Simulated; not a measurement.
# Li2O (Fm-3m): from the cell to its phonons

Wanted: vibrations and spectra of Li2O (Fm-3m); the cell is already relaxed. After the zone centre comes a 4×4×4 q mesh on a 8×8×8 k mesh.

Program: an electronic-structure code. Level of theory: DFT PBE, scalar-relativistic, plane waves, PAW. Results are calculated unless marked as measured.

The experiments to compare with:

“Metastable Cation-Disordered Niobium Tungsten Oxides as Li-ion Battery Anode Materials” (2023, arxiv:2306.08735) reports for Li2O, antifluorite, by Raman spectroscopy (reference compound, spectrum in the supplementary information): Raman mode (T2g) about 520 cm⁻¹ [reference compound quoted in passing for comparison; spectrum shown only in the …].

## 1. The structure

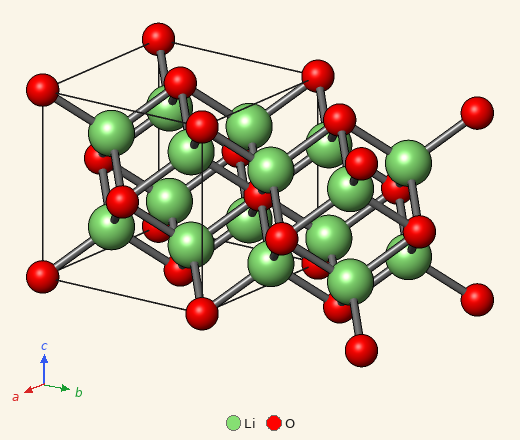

Start, viewed from a free direction; lithium green, oxygen red. 1×2×1 cells are drawn. This picture shows the conventional cell, with its axes. Some periodic images of atoms are drawn too.

## 2. Zone-centre response

The cell comes from relaxations at this level that are not shown. The zone centre comes first: it holds the modes that light can see, as far as symmetry allows. The response to a homogeneous field gives the Born charges and the dielectric tensor.

File input.yaml:

```yaml
crystal:
  lattice:
    - [0.0, 2.3130253884, 2.3130253884]
    - [2.3130253884, 0.0, 2.3130253884]
    - [2.3130253884, 2.3130253884, 0.0]
  atoms:
    - { symbol: Li, position: [0.25, 0.25, 0.25] }
    - { symbol: Li, position: [0.75, 0.75, 0.75] }
    - { symbol: O, position: [0.0, 0.0, 0.0] }
kpoints:
  mp_grid: { grid: [8, 8, 8] }
hamiltonian:
  xc: pbe
scf:
  occupations: { method: fixed }
output:
  eigenvalues: true
phonons:
  method: dfpt
  dielectric: true
  rigid_motions: translations
```

The run is started by

```bash
$ dft run input.yaml --threads 4 --pin off --max-ram 7168MiB --backend cpu --events-out ev --progress --plain --runs-dir out
```

Numbers of over 12 decimals in the logs are rounded to 6 here.

Log:

```text
Engine: dft, aarch64-unknown-linux-gnu
Pseudopotentials: kind: paw
Pseudopotential: Li, paw, valence charge 3, recommended cutoff 420 eV (normal), Li.paw
Pseudopotential: O, paw, valence charge 6, recommended cutoff 420 eV (normal), O.paw
Functional definition: PBE
  parameter kappa = 0.804
  parameter beta = 0.066725
  exchange = pbe_x(kappa = kappa, mu = beta*pi^2/3)
  correlation = pbe_c(beta = beta)
Crystal: 3 atoms, lattice volume = 24.750 Å³
Basis set: ecut = 420 eV, 531 PW (Γ), exchange–correlation on 48×48×48 points (8 copies of the dense FFT grid, shifted against one another)
Bands: 10, of which v1, the nominal top of the filled ones, is band 6 counted from 1 (5 counted from 0)
Symmetry: 48 space group operations
k-points: 95 of 512 (irreducible under 4 space group operations, time reversal used)
Non-local potential: Li, projectors of the file, l = 0: 3, l = 1: 2, l = 2: 1
Non-local potential: O, projectors of the file, l = 0: 2, l = 1: 2, l = 2: 1
PAW form: soft (Blöchl's): semilocal exchange-correlation on the pseudo side does not see the compensation charge
PAW one-centre angular grid: Li, 110 points (default); XC on 64 Gauss nodes
PAW one-centre angular grid: O, 110 points (default); XC on 64 Gauss nodes
Initial density: superposition of atomic densities (neutral atoms: chi_scale 0, normalization atom), corrected by the library's trained network
Initial wavefunctions: pseudopotential atomic-orbital guess
Functional: x = pbe(κ = 0.804, μ = 0.219515), c = pbe(β = 0.066725)
SCF iter   1: F=—  HF=-979.862842 eV  |F-HF|=—  |Δ(HF+E_count)|=         —  Δρ=4.85e-4  dr2=9.04e-6  ethr=1.77e-3  ⟨swp⟩=4.0  Hψ=4935  notcnv=0  defer=132
preconditioner: auto → none  [insulator: Δε(μ)=4.980 eV  Ē_g=15.880 eV  n_scr=8 (ndim 8)  ℏωp=21.1 eV  f_vac=0.000  ε∞_Penn≈2.8]
SCF iter   2: F=—  HF=-979.862731 eV  |F-HF|=—  |Δ(HF+E_count)|=   1.10e-4  Δρ=5.24e-4  dr2=5.19e-5  ethr=7.53e-8  ⟨swp⟩=2.1  Hψ=2455  notcnv=0  defer=180
SCF iter   3: F=—  HF=-979.862738 eV  |F-HF|=—  |Δ(HF+E_count)|=   6.91e-6  Δρ=2.27e-4  dr2=4.32e-6  ethr=7.53e-8  ⟨swp⟩=2.0  Hψ=1335  notcnv=0  defer=90
SCF iter   4: F=—  HF=-979.862745 eV  |F-HF|=—  |Δ(HF+E_count)|=   6.77e-6  Δρ=1.44e-4  dr2=2.64e-6  ethr=3.60e-8  ⟨swp⟩=1.9  Hψ=1059  notcnv=0
SCF iter   5: F=—  HF=-979.862748 eV  |F-HF|=—  |Δ(HF+E_count)|=   2.81e-6  Δρ=5.95e-5  dr2=6.18e-7  ethr=2.20e-8  ⟨swp⟩=2.0  Hψ=1079  notcnv=0
SCF iter   6: F=—  HF=-979.862748 eV  |F-HF|=—  |Δ(HF+E_count)|=   1.26e-8  Δρ=1.35e-5  dr2=3.58e-8  ethr=5.15e-9  ⟨swp⟩=1.8  Hψ=1129  notcnv=0
SCF iter   7: F=—  HF=-979.862748 eV  |F-HF|=—  |Δ(HF+E_count)|=   7.02e-9  Δρ=2.59e-6  dr2=1.36e-9  ethr=2.98e-10  ⟨swp⟩=1.7  Hψ=1108  notcnv=0
SCF iter   8: F=-979.862748 eV  HF=-979.862748 eV  |F-HF|=2.76e-11  |Δ(HF+E_count)|=  2.91e-10  Δρ=4.17e-7  dr2=3.55e-11  ethr=1.00e-12  ⟨swp⟩=4.8  Hψ=5005  notcnv=0
SCF 1 converged in 8 iterations: F = -979.862748 eV  dr2 = 3.55e-11
  greatest PAW one-centre occupation: 1.000 electrons in one spin orbital (limit 2), on the Li atom at site 1 (counted from 0), in its partial waves of l = 0
DFPT response loops at Γ: preconditioner auto → none (the input reference at scf.mixing.eps_inf says where Resta's filter doesn't serve); β = 0.50; Broyden in place of MSR1
SCF converged after 8 iterations
Free energy (F): -979.862748 eV
Harris-Foulkes:  -979.862748 eV  (|F-HF|=2.76e-11)
Internal energy: -979.862748 eV  (E = F + TS)
E sigma→0 (E₀):  -979.862748 eV
Fermi energy:    2.901387 eV
--- Per-component energies (eV) ---
  E_band       = -174.064592
  E_kinetic    = 222.559830
  E_local      = -569.085209  (includes V_loc(G=0)·N_el)
  E_nonlocal   = -18.100094
  E_hartree    = 188.225668
  E_xc         = -97.535469
  E_vxc        = -124.819930  (∫ρ·V_xc dr)
  E_paw        = -200.209358  (= ΣΔE_a)
  E_vpaw       = -61.073017  (= ΣTr[D̂ρ^β])
  E_aug_tail   = 0.002613  (compensation charges beyond the density's cutoff)
  E_ewald      = -505.720728
  E_smearing   = -0.000000  (= −TS)
  E_closure    = -0.000000  (closes the sum)
  Σ components = -979.862748   (vs F -979.862748, Δ=0.00e0)
--- Band table (eV; the first three rows and the last of 95) ---
  k-point 0: bands = ["-40.0631", "-39.7379", "-12.5338", "2.9014", "2.9014", "2.9014", "8.1368", "14.8211", "14.8211", "14.8211"]
  k-point 1: bands = ["-40.0488", "-39.7485", "-12.5040", "2.3930", "2.8308", "2.8308", "8.5557", "14.8350", "15.0350", "15.0350"]
  k-point 2: bands = ["-40.0089", "-39.7794", "-12.4284", "1.3566", "2.6682", "2.6682", "9.5563", "14.6002", "15.2939", "15.2939"]
  k-point 94: bands = ["-39.8830", "-39.8830", "-12.2533", "1.0939", "1.4195", "1.4195", "10.0683", "13.2999", "16.9604", "16.9604"]
--- Phonons (Γ-DFPT): 2 representative perturbations + reference, on 95 of 512 k-points (Σ response iterations 7) ---
  k mesh reduced under 4 symmetry operations, with k and −k counted as one. Each operation leaves every solved perturbation unchanged. A smaller set is not considered because the run solves the response to a homogeneous field
  ASR residual: 5.138e-4 → 0.000e0 eV/Å²; symmetrization residual: 8.923e-7 eV/Å²
  ASR residual per site (eV/Å²): 7.56e-5 7.56e-5 5.14e-4
  Γ frequencies (cm⁻¹): 0.00 0.00 0.00 422.20 422.20 422.20 519.42 519.42 519.42
  ε∞ (high-frequency dielectric tensor):
        2.915976    -0.000000    -0.000000
       -0.000000     2.915976     0.000000
       -0.000000     0.000000     2.915976
  ε⁰ (static dielectric tensor: ions relaxed, cell fixed):
        7.835157     0.000000     0.000000
        0.000000     7.835157     0.000000
        0.000000     0.000000     7.835157
  ε⁰ − ε∞ (ionic part):
        4.919181     0.000000     0.000000
        0.000000     4.919181     0.000000
        0.000000     0.000000     4.919181
  softest optical mode at Γ: 422.20 cm⁻¹; the repairs (sum rule, projections) moved no ω² at Γ by more than (3.01 cm⁻¹)²
  Born effective charges Z* (e; rows j = field, columns β = displacement):
    site 0:
         0.90525    0.00000    0.00000
        -0.00000    0.90525   -0.00000
         0.00000    0.00000    0.90525
    site 1:
         0.90525    0.00000    0.00000
        -0.00000    0.90525    0.00000
        -0.00000    0.00000    0.90525
    site 2:
        -1.81050   -0.00000   -0.00000
         0.00000   -1.81050   -0.00000
         0.00000   -0.00000   -1.81050
  Z* charge neutrality: 3.452e-6 e pre-enforcement
  k-mesh period / interband length: 26.2 Å / 1.11 Å = 23.53 at k = (0.0000, 0.0000, 0.0000), direct gap 5.235 eV — 14 or more, which is no proof of convergence
  optical modes at Γ without the LO–TO term, one row a degenerate level:
      ω (cm⁻¹)  modes    IR ((D/Å)²/amu)
        422.20      3            30.5256
        519.42      3             0.0000
  optical modes at Γ + LO–TO along q̂ = [1.0000, 0.0000, 0.0000]:
      ω (cm⁻¹)  modes    IR ((D/Å)²/amu)
        422.20      2            20.3504
        519.42      3             0.0000
        692.07      1            10.1752
  optical modes at Γ + LO–TO along q̂ = [0.0000, 1.0000, 0.0000]:
      ω (cm⁻¹)  modes    IR ((D/Å)²/amu)
        422.20      2            20.3504
        519.42      3             0.0000
        692.07      1            10.1752
  optical modes at Γ + LO–TO along q̂ = [0.0000, 0.0000, 1.0000]:
      ω (cm⁻¹)  modes    IR ((D/Å)²/amu)
        422.20      2            20.3504
        519.42      3             0.0000
        692.07      1            10.1752
```

It took 2.4 s on 4 threads of Arm Neoverse V2, shared host; peak memory 0.36 GiB.

The column dr2 measures how far the density is from self-consistency, as an energy; F and HF (Harris–Foulkes) agree once it is small.

Numbers from this step:

```yaml
gap_on_the_k_mesh: 4.984 eV
volume_per_atom: 8.250 Å³
sum_rule_residual_before_enforcement: 5.14e-4 eV/Å²
miss_of_the_charge_sum_rule: 3.45e-6 e
point_group: m-3m
highest_optical_mode_at_the_zone_centre_no_lo_to_term: 519.4 cm⁻¹
lowest_optical_zone_centre_mode: 422.2 cm⁻¹
mean_high_frequency_dielectric_constant: 2.916
largest_born_charge_third_of_the_trace: -1.810 e
mean_static_dielectric_constant: 7.835
top_of_the_zone_centre_spectrum_with_the_field: 692.1 cm⁻¹
```

Without the LO-TO term. Patterns of degenerate modes are one choice out of their space. Modes at Γ, with each element's share of the kinetic energy:

```
mode  frequency (cm⁻¹)  symmetry  Li %  O %
   1               0.0  acoustic    46   54
   2               0.0  acoustic    46   54
   3               0.0  acoustic    46   54
   4             422.2       T1u    54   46
   5             422.2       T1u    54   46
   6             422.2       T1u    54   46
   7             519.4       T2g   100    0
   8             519.4       T2g   100    0
   9             519.4       T2g   100    0
```

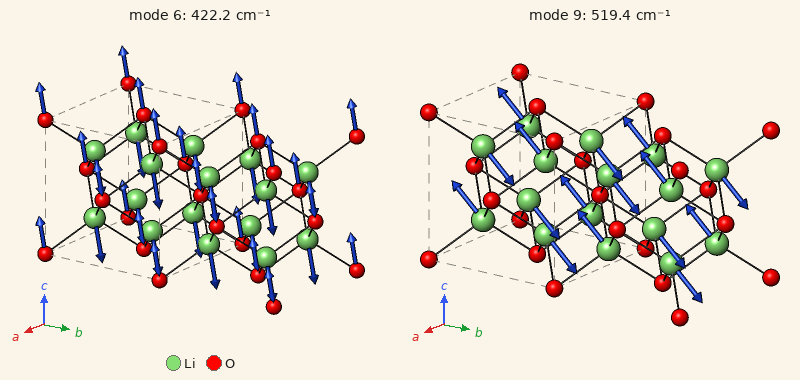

Displacement patterns of modes 6 and 9 at Γ; arrows are exaggerated. 1×2×1 conventional cells are drawn. Some periodic images of atoms are drawn too.

Optical modes at the zone centre, without and with the macroscopic field of the longitudinal modes; each column is sorted by frequency, so a row need not hold one and the same mode. Modes with and without the field, by row:

```
rank among optical modes  no field (cm⁻¹)  q along (1, 0, 0) (cm⁻¹)
                       1            422.2                     422.2
                       2            422.2                     422.2
                       3            422.2                     519.4
                       4            519.4                     519.4
                       5            519.4                     519.4
                       6            519.4                     692.1
```

Born charge (rows field, columns displacement) (e), principal values of the symmetric part by kind of site:

```
atom  atoms with these values    low  middle   high   mean
 Li1                        2   0.91    0.91   0.91   0.91
  O3                        1  -1.81   -1.81  -1.81  -1.81
```

In full for O3:

```
-1.81  0.00  0.00
 0.00 -1.81  0.00
 0.00  0.00 -1.81
```

High-frequency dielectric tensor:

```
2.92 0.00 0.00
0.00 2.92 0.00
0.00 0.00 2.92
```

Static dielectric tensor (ions relaxed, fixed cell):

```
7.84 0.00 0.00
0.00 7.84 0.00
0.00 0.00 7.84
```

Transverse modes. Lines of the infrared spectrum (strongest = 100):

```
position (cm⁻¹)  label  relative intensity
            422    T1u                 100
            519    T2g                 0.0
```

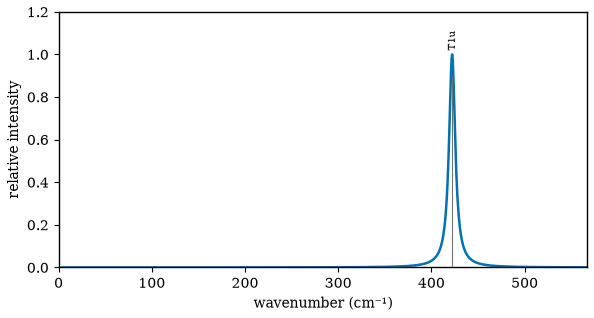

The infrared spectrum, broadened with Lorentzians of width 8 cm⁻¹; bars mark the lines.

Before it was imposed, the acoustic sum rule was missed by 5.1e-4 eV/Å² and the charge sum rule by 3.5e-6 e. Small misses are needed for a sound result but don't prove that mesh and cutoff are converged. The lowest optical mode is real, 422 cm⁻¹.

(Continued in part 2 of 2.)

[Logs are printed without paths, hosts, clocks, repeated set-up lines and the standing remarks that a program may print on its own settings, such as how far it seeks lower states.]

[Hosts, paths, dates, database ids (printed as entryN), source tags and the programs' standing remarks are cut or masked in the printed files.]
